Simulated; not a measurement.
# TaC (Fm-3m): phonon-mediated transition temperature

What Tc do the phonons of TaC (Fm-3m) give, and how does it depend on μ*? The cell shown first is a relaxed one, from steps not shown here.

Main program and level: unnamed code; DFT PBE, scalar-relativistic, plane waves, PAW; PAW set soft_1.

**What experiment says.**

For TaC (single crystal grown from Co flux, possibly slightly carbon deficient), “Superconductivity in centrosymmetric topological superconductor candidate TaC” (2021, arxiv:2102.02003) gives, by magnetic susceptibility: superconducting transition temperature (Tc from magnetic susceptibility onset construction at 20 Oe) 10.3 K.

Most raw output is cut from this account.

**1. The cell after earlier relaxation steps**

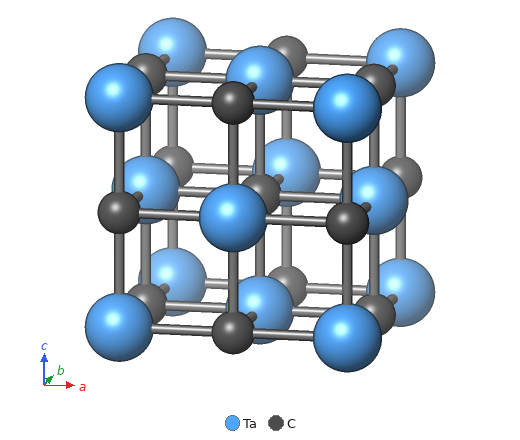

Start, viewed slightly off an axis; tantalum blue, carbon dark grey. This picture shows the conventional cell, with its axes. Some periodic images of atoms are drawn too.

**2. Resistivity: q 4×4×4, k 12×12×12, scattering 20×20×20**

The run that gives the couplings also evaluates McMillan's and Allen and Dynes's formulas and, where asked, the Eliashberg equations, over a range of μ*.

input.yaml

```yaml
crystal:
  lattice:
    - [0.0, 2.2378791417, 2.2378791417]
    - [2.2378791417, 0.0, 2.2378791417]
    - [2.2378791417, 2.2378791417, 0.0]
  atoms:
    - { symbol: Ta, position: [0.0, 0.0, 0.0] }
    - { symbol: C, position: [0.5, 0.5, 0.5] }
kpoints:
  mp_grid: { grid: [12, 12, 12] }
hamiltonian:
  xc: pbe
  pseudopotentials: { kind: paw, paw: { folder: soft_1 } }
scf:
  occupations: { method: methfessel_paxton, width: 0.2 }
output:
  eigenvalues: true
phonons:
  method: dfpt
  qmesh: [4, 4, 4]
  temperatures: { t_max: 1000, t_step: 50 }
  qpath:
    path:
      - [[0.0, 0.0, 0.0], [0.5, 0.0, 0.5], [0.625, 0.25, 0.625]]
      - [[0.375, 0.375, 0.75], [0.0, 0.0, 0.0], [0.5, 0.5, 0.5], [0.5, 0.25, 0.75], [0.5, 0.0, 0.5]]
    npoints: 6
  electrical_resistivity:
    mesh: [20, 20, 20]
    temperatures: [20.0, 50.0, 80.0, 100.0, 150.0, 200.0, 273.0, 300.0, 400.0, 500.0, 600.0, 800.0]
  superconductivity: { mesh: [20, 20, 20] }
```

Launch:

```sh
> dft run input.yaml --threads 16 --pin off --max-ram 92160MiB --backend cuda --events-out ev --progress --plain --runs-dir out --max-vram 78GiB
```

It took 27 s on 1 × NVIDIA GB200 with 16 threads of Arm Neoverse V2, shared host; peak memory 3.7 GiB; 3.5 min of CPU time.

Numbers from this step:

* volume per atom: 11.21 Å³/atom
* metallic on mesh: yes
* gap on the k-mesh: 0 eV
* zero-point energy: 0.1349 eV/cell
* share of imaginary modes in the plain interpolation between solved wavevectors: 0
* highest frequency, solved or plainly interpolated: 649.0 cm⁻¹
* Debye temperature (second moment): 802 K
* resistivity at 300 K: 16.48 μΩ cm
* coupling constant λ: 0.7996
* density of states at the Fermi level: 0.3154 states/eV a spin and cell
* log mean phonon energy ħω_log: 21.37 meV
* transport coupling constant λ_tr: 1.061, 1.061, 1.061 (xx, yy, zz)
* Drude plasma energy: 8.168, 8.168, 8.168 eV (xx, yy, zz)
* resistivity times mean free path: 7.071, 7.071, 7.071 × 10⁻¹⁶ Ω m² (xx, yy, zz)
* second-moment phonon energy ħω₂: 37.61 meV
* coupling λ by branch: 0.288, 0.177, 0.16, 0.0548, 0.0544, 0.0663 (branches by rank of frequency)

Transition temperatures:

```
  μ*  McMillan Tc (K)  Allen–Dynes Tc (K)  isotropic Fermi-surface Tc (K)  isotropic full bandwidth Tc (K)  anisotropic Fermi-surface Tc (K)  anisotropic full bandwidth Tc (K)  anisotropic narrow window Tc (K)
0.08             13.2                  14                            12.3                             12.3                              12.5                               12.5                              12.5
 0.1             11.6                12.2                            10.5                             10.5                              10.8                               10.8                              10.8
0.12             10.1                10.6                            8.93                             8.93                              9.17                               9.16                              9.17
0.13             9.38                9.82                            8.19                             8.19                              8.43                               8.42                              8.42
0.14             8.67                9.06                             7.5                              7.5                              7.73                               7.72                              7.72
0.16             7.32                7.62                            6.22                             6.22                              6.44                               6.43                              6.43
 0.2             4.91                5.08                            4.11                             4.11                              4.31                               4.31                              4.31
```

**3. Coupling and resistivity: q 4×4×4, k 20×20×20, scattering 28×28×28**

The next rung changes the k mesh of the density and its response; the scattering mesh, which samples the Fermi surface.

input.yaml, as its differences from that of step 2:

```diff
@@ -9,3 +9,3 @@
 kpoints:
-  mp_grid: { grid: [12, 12, 12] }
+  mp_grid: { grid: [20, 20, 20] }
 hamiltonian:
@@ -27,4 +27,4 @@
   electrical_resistivity:
-    mesh: [20, 20, 20]
+    mesh: [28, 28, 28]
     temperatures: [20.0, 50.0, 80.0, 100.0, 150.0, 200.0, 273.0, 300.0, 400.0, 500.0, 600.0, 800.0]
-  superconductivity: { mesh: [20, 20, 20] }
+  superconductivity: { mesh: [28, 28, 28] }
```

The job ended after 48 s (1 × NVIDIA GB200 with 16 threads; peak memory 3.9 GiB).

This step gave:

```
zero-point energy                                 : 0.1364 eV/cell
highest frequency, solved or plainly interpolated : 664.5 cm⁻¹
Debye temperature (second moment)                 : 809 K
resistivity at 300 K                              : 16.9 μΩ cm
coupling constant λ                               : 0.8163
density of states at the Fermi level              : 0.3169 states/eV a spin and cell
log mean phonon energy ħω_log                     : 21.11 meV
transport coupling constant λ_tr                  : 1.091, 1.091, 1.091 (xx, yy, zz)
Drude plasma energy                               : 8.183, 8.183, 8.183 eV (xx, yy, zz)
resistivity times mean free path                  : 7.037, 7.037, 7.037 × 10⁻¹⁶ Ω m² (xx, yy, zz)
second-moment phonon energy ħω₂                   : 37.33 meV
coupling λ by branch                              : 0.3, 0.18, 0.16, 0.055, 0.0547, 0.0666 (branches by rank of frequency)
```

Transition temperatures:

```
  μ*  McMillan Tc (K)  Allen–Dynes Tc (K)  isotropic Fermi-surface Tc (K)  isotropic full bandwidth Tc (K)  anisotropic Fermi-surface Tc (K)  anisotropic full bandwidth Tc (K)  anisotropic narrow window Tc (K)
0.08             13.5                14.4                            12.7                             12.6                              12.9                               12.9                              12.9
 0.1               12                12.6                            10.9                             10.9                              11.1                               11.1                              11.1
0.12             10.5                  11                            9.28                             9.27                              9.53                                9.5                              9.51
0.13             9.72                10.2                            8.53                             8.53                              8.78                               8.76                              8.76
0.14             9.01                9.44                            7.82                             7.82                              8.07                               8.05                              8.05
0.16             7.66                7.98                            6.53                             6.52                              6.76                               6.75                              6.75
 0.2             5.22                 5.4                            4.38                             4.37                              4.59                               4.58                              4.58
```

Between step 2 and this run (k-mesh 20×20×20 and scattering mesh 28×28×28) the value for the log mean phonon energy ħω_log moves from 21.4 meV to 21.1 meV.

**4. Resistivity: q 6×6×6, k 24×24×24, scattering 40×40×40**

The next rung changes the q mesh, which sets the reach of the force constants and couplings; the k mesh of the density and its response; the scattering mesh, which samples the Fermi surface.

input.yaml, the sections that differ from step 3:

```yaml
kpoints:
  mp_grid: { grid: [24, 24, 24] }
phonons:
  method: dfpt
  qmesh: [6, 6, 6]
  temperatures: { t_max: 1000, t_step: 50 }
  qpath:
    path:
      - [[0.0, 0.0, 0.0], [0.5, 0.0, 0.5], [0.625, 0.25, 0.625]]
      - [[0.375, 0.375, 0.75], [0.0, 0.0, 0.0], [0.5, 0.5, 0.5], [0.5, 0.25, 0.75], [0.5, 0.0, 0.5]]
    npoints: 6
  electrical_resistivity:
    mesh: [40, 40, 40]
    temperatures: [20.0, 50.0, 80.0, 100.0, 150.0, 200.0, 273.0, 300.0, 400.0, 500.0, 600.0, 800.0]
  superconductivity: { mesh: [40, 40, 40] }
# crystal, hamiltonian, scf, output: as in step 3
```

It took 3.2 min on 1 × NVIDIA GB200 with 16 threads; peak memory 14 GiB; 34 min of CPU time.

Numbers from this step:

```
zero-point energy                                 : 0.1356 eV/cell
highest frequency, solved or plainly interpolated : 665.4 cm⁻¹
Debye temperature (second moment)                 : 806 K
resistivity at 300 K                              : 16.86 μΩ cm
coupling constant λ                               : 0.8145
density of states at the Fermi level              : 0.316 states/eV a spin and cell
log mean phonon energy ħω_log                     : 21.06 meV
transport coupling constant λ_tr                  : 1.089, 1.089, 1.089 (xx, yy, zz)
Drude plasma energy                               : 8.181, 8.181, 8.181 eV (xx, yy, zz)
resistivity times mean free path                  : 7.046, 7.046, 7.046 × 10⁻¹⁶ Ω m² (xx, yy, zz)
second-moment phonon energy ħω₂                   : 37.31 meV
coupling λ by branch                              : 0.301, 0.179, 0.158, 0.0551, 0.0546, 0.0662 (branches by rank of frequency)
```

Transition temperatures:

```
  μ*  McMillan Tc (K)  Allen–Dynes Tc (K)  isotropic Fermi-surface Tc (K)  isotropic full bandwidth Tc (K)  anisotropic Fermi-surface Tc (K)  anisotropic full bandwidth Tc (K)  anisotropic narrow window Tc (K)
0.08             13.4                14.3                            12.6                             12.6                              12.8                               12.8                              12.8
 0.1             11.9                12.5                            10.8                             10.8                              11.1                                 11                                11
0.12             10.4                10.9                             9.2                              9.2                              9.45                               9.43                              9.44
0.13             9.65                10.1                            8.46                             8.46                              8.71                               8.69                              8.69
0.14             8.95                9.36                            7.76                             7.76                                 8                               7.98                              7.99
0.16             7.59                7.92                            6.47                             6.47                               6.7                               6.69                              6.69
 0.2             5.16                5.35                            4.33                             4.33                              4.54                               4.53                              4.54
```

The Eliashberg function α²F has structure finer than the step of the table below, so its rows give means over 5 meV, whole bins alone (the curve runs from 0.324 to 82.5 meV). Peaks (meV: height): α²F 12.6: 0.774, 19.1: 0.674, 74.7: 1.18, 76.7: 0.623; α²F tr 12.6: 1.26, 19.1: 0.817, 74.7: 1.48, 76.7: 0.686.

Eliashberg function α²F against phonon energy; means over each step:

```
phonon energy (meV)      α²F   α²F tr
                  5   9.0e-4   2.7e-4
                 10    0.159    0.243
                 15    0.486    0.719
                 20    0.325    0.374
                 25        0        0
                 30        0        0
                 35        0        0
                 40        0        0
                 45        0        0
                 50        0        0
                 55        0        0
                 60        0        0
                 65  0.00660  0.00371
                 70    0.337    0.306
                 75    0.668    0.764
```

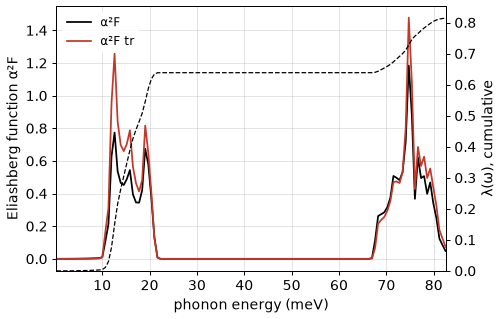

Eliashberg function α²F, plotted against phonon energy. The dashed line is the running λ.

The Eliashberg function α²F has structure finer than the step of the table below, so its rows give means over 5 meV, whole bins alone (the curve runs from 0.324 to 82.5 meV). Peaks (meV: height): α²F 12.6: 0.774, 19.1: 0.674, 74.7: 1.18, 76.7: 0.623; Ta 12.6: 0.770, 19.1: 0.669; C 74.7: 1.18, 76.7: 0.620.

The Eliashberg function α²F by phonon energy; means over each step:

```
phonon energy (meV)      α²F       Ta        C
                  5   9.0e-4   8.6e-4   4.6e-5
                 10    0.159    0.158   7.2e-4
                 15    0.486    0.484  0.00258
                 20    0.325    0.323  0.00250
                 25        0        0        0
                 30        0        0        0
                 35        0        0        0
                 40        0        0        0
                 45        0        0        0
                 50        0        0        0
                 55        0        0        0
                 60        0        0        0
                 65  0.00660   3.6e-4  0.00624
                 70    0.337  0.00758    0.329
                 75    0.668  0.00406    0.663
```

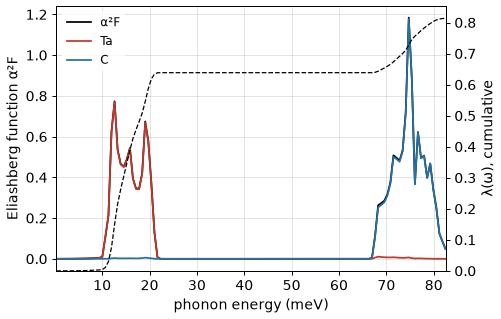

Eliashberg function α²F against phonon energy. The dashed line is the running λ.

Anisotropic full-bandwidth solution, weighted at the Fermi level. Gaps:

```
 mu*  T (K)  mean gap (meV)  5 % (meV)  95 % (meV)  mean Z
 0.1   2.76            1.76       1.54        1.97     1.8
 0.1   5.52            1.69       1.48        1.89     1.8
 0.1   8.28            1.38       1.21        1.54     1.8
 0.1   9.93           0.941      0.826        1.05    1.81
0.13   2.17            1.36       1.18        1.53     1.8
0.13   4.34            1.31       1.13        1.47     1.8
0.13   6.52            1.06      0.925         1.2    1.81
0.13   7.82           0.724       0.63       0.815    1.81
0.16   1.67            1.03      0.884        1.17    1.81
0.16   3.34           0.988      0.847        1.12    1.81
0.16   5.02           0.803      0.689       0.912    1.81
0.16   6.02           0.546      0.469        0.62    1.81
```

dTc/da2F against phonon energy:

```
phonon energy (meV)  dTc/da2F (K/meV)
                  5              4.08
                 10              3.80
                 15              3.22
                 20              2.74
                 25              2.36
                 30              2.07
                 35              1.83
                 40              1.63
                 45              1.47
                 50              1.33
                 55              1.22
                 60              1.12
                 65              1.03
                 70             0.959
                 75             0.891
                 80             0.831
```

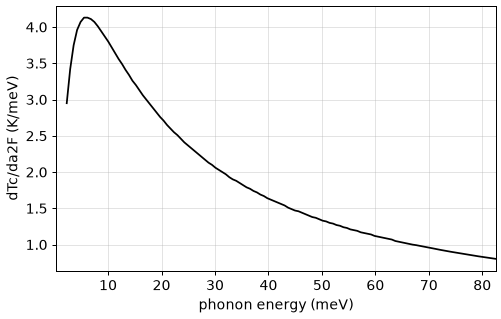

dTc/da2F, plotted against phonon energy.

The share of the Fermi-level states by lambda of a state:

```
lambda of a state  share of the Fermi-level states
            0.648                           0.0016
            0.663                           0.0142
            0.677                           0.0727
            0.692                           0.0682
            0.706                           0.0407
            0.720                           0.0445
            0.735                           0.0199
            0.749                           0.0429
            0.764                            0.026
            0.778                            0.038
            0.792                           0.0347
            0.807                           0.0546
            0.821                           0.0528
            0.836                           0.0558
            0.850                           0.0453
            0.864                           0.0688
            0.879                           0.0598
            0.893                           0.0936
            0.907                           0.0471
            0.922                           0.0361
            0.936                           0.0289
            0.951                           0.0161
            0.965                           0.0236
            0.979                           0.0142
```

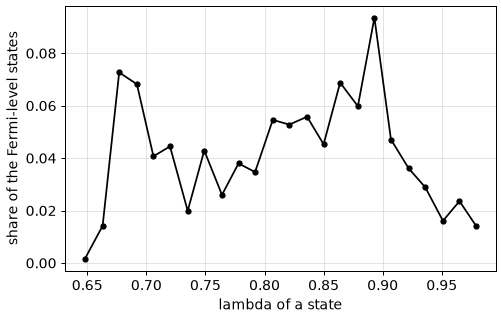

Share of the Fermi-level states against lambda of a state.

**5. What came out**

| Quantity | Value |
| --- | --- |
| meshes | q 6×6×6, k 24×24×24, scattering 40×40×40 |
| coupling constant λ | 0.815 |
| log mean phonon energy ħω_log | 21.1 meV |
| Allen–Dynes Tc at μ* = 0.1 | 12.5 K |
| Allen–Dynes Tc at μ* = 0.13 | 10.1 K |
| anisotropic Eliashberg Tc at μ* = 0.1 | 11 K |
| anisotropic Eliashberg Tc at μ* = 0.13 | 8.69 K |

In the last run (PBE, q 6×6×6, k 24×24×24, scattering 40×40×40), with λ = 0.81 and ħω_log = 21.1 meV, Tc at μ* = 0.13 is 9.7 K by McMillan's formula, 10 K by Allen and Dynes's and 8.7 K by the anisotropic Eliashberg equations. Allen and Dynes's formula meets the measured 10.3 K at μ* near 0.13. Raising μ* from 0.10 to 0.16 lowers the Allen–Dynes value from 12 to 7.9 K. The mean gap at a quarter of Tc gives 2Δ/k_B Tc = 3.63, against 3.53 in weak-coupling theory. By the run's own test λ is not converged in the fine mesh: it moves by 2 % between the two finest, and by up to 3 % in the other runs. The run's transport test calls it not converged in the mesh; ρ(300 K) moves by 3 % in the component that moves most. λ of these runs moves by 2 to 3 % between their two finest meshes, and Tc by more, so small gaps between the runs or to the measured value rank nothing. Over the runs, λ takes the values 0.800, 0.816 and 0.815, in the order shown. No spin–orbit coupling, which matters for Ta. μ* is a typed number, phonons are harmonic, and spin fluctuations are left out; at μ* = 0.13 McMillan's formula turns 1 % in λ into about 2.3 % in Tc.

Computed beside measured:

| quantity | measured | Allen–Dynes, PBE, q 4×4×4, fine 20×20×20 | Eliashberg, PBE, q 4×4×4, fine 20×20×20 | Allen–Dynes, PBE, q 4×4×4, fine 28×28×28 | Eliashberg, PBE, q 4×4×4, fine 28×28×28 | Allen–Dynes, PBE, q 6×6×6, fine 40×40×40 | Eliashberg, PBE, q 6×6×6, fine 40×40×40 |
| --- | --- | --- | --- | --- | --- | --- | --- |
| superconducting transition temperature (μ* = 0.13) (kelvin) | 10.3 | 9.82 (-4.7 %) | 8.42 (-18.3 %) | 10.20 (-1.0 %) | 8.76 (-15.0 %) | 10.10 (-1.9 %) | 8.69 (-15.6 %) |

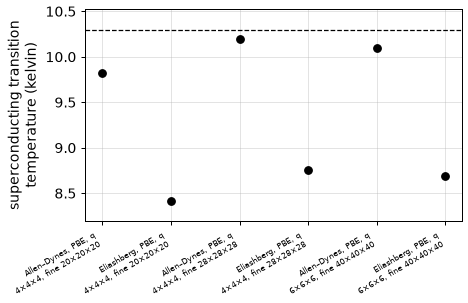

The superconducting transition temperature by level; the dashed line is the measured value.

Measured values from arxiv:2102.02003 (2021).

How well it matches: For the superconducting transition temperature, of the levels listed nearest comes Allen–Dynes, PBE, q 4×4×4, fine 28×28×28 (-1.0 %, good agreement) and farthest Eliashberg, PBE, q 4×4×4, fine 20×20×20 (-18.3 %, fair agreement). Limits of convergence are named above.

[Logs are printed without paths, hosts, clocks, repeated set-up lines and the standing remarks that a program may print on its own settings, such as how far it seeks lower states.]

[Hosts, paths, dates, database ids (printed as entryN), source tags and the programs' standing remarks are cut or masked in the printed files.]
